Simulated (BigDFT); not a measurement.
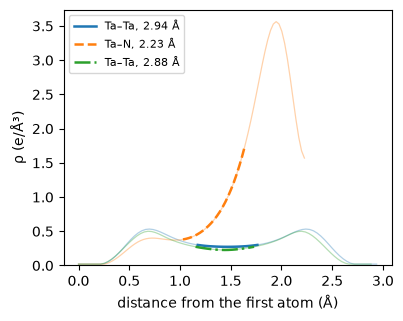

Figure. TaN. Valence electron density along straight lines between neighbouring atoms. Thin, pale parts lie inside the atomic spheres.

Space group P-6m2; computed pressure about 31 GPa in this cell.

Method: Kohn-Sham DFT of a periodic cell, PBE, GTH-PBE in BigDFT 1.9.6.

The density is the valence pseudo-density of a pseudopotential calculation; it isn't the true density close to the nuclei.

```yaml
crystal:
  lattice:
    - [2.93800, 0.00000, 0.00000]
    - [0.00000, 5.08877, 0.00000]
    - [0.00000, 0.00000, 2.88300]
  atoms:
    - { symbol: Ta, position: [0.00000, 0.00000, 0.50000] }
    - { symbol: Ta, position: [0.50000, 0.50000, 0.50000] }
    - { symbol: N, position: [0.50000, 0.16667, 0.00000] }
    - { symbol: N, position: [0.00000, 0.66667, 0.00000] }
```

Question: Compare the contacts.

Answer: Ta–Ta (2.94 Å): ρ is about 0.27 e/Å³ halfway.
Ta–N (2.23 Å): ρ is about 0.41 e/Å³ halfway.
Ta–Ta (2.88 Å): ρ at the midpoint is about 0.23 e/Å³.

Run time: the PBE single point behind this needed 17 min (wall time) on one thread of AMD EPYC 7R43 (Zen 3). Command: `OMP_NUM_THREADS=1 bigdft`. The host was shared, so the time is rough.
